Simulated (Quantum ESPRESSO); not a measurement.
# Electron bands of AgCl

AgCl in the cubic space group Fm3̄m, with a = 5.597 Å. These bands were calculated in Quantum ESPRESSO with the PBE functional (a plane-wave cutoff of 1007 eV). Dots are the computed points. Zero is the top of the valence band.

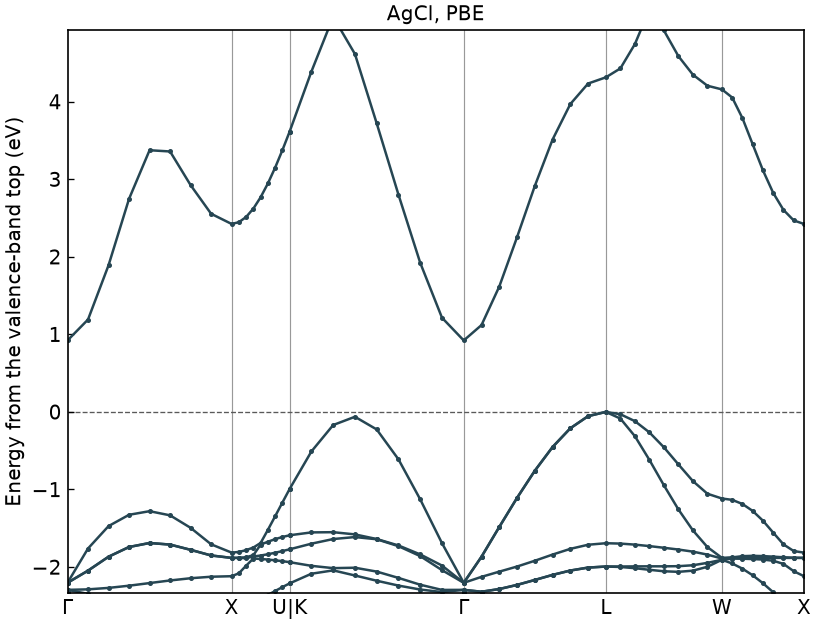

Along this path the valence-band top lies at L and the conduction-band bottom at Γ. The gap between them is 0.92 eV and indirect; the smallest vertical gap is 2.91 eV, between Γ and K (about 12 % of the way from Γ). PBE as a rule gives too small a gap, so the measured one is probably larger. Spin–orbit coupling isn't included.

Wall times in the study that this comes from, which may hold more runs than are used here (Quantum ESPRESSO's pw.x, PBE, AgCl, 2 atoms, cutoff 74 Ry), all on 4 MPI ranks of Arm Neoverse V1, shared host:

| run | k-mesh | wall time |
| --- | --- | --- |
| SCF | 6×6×6 | 5.9 s |
| bands at fixed density | – | 5.3 s |

Each time is that of one step. Some steps read the files of earlier runs, which need not all be listed here.

[This study's Quantum ESPRESSO runs used version 7.5.]
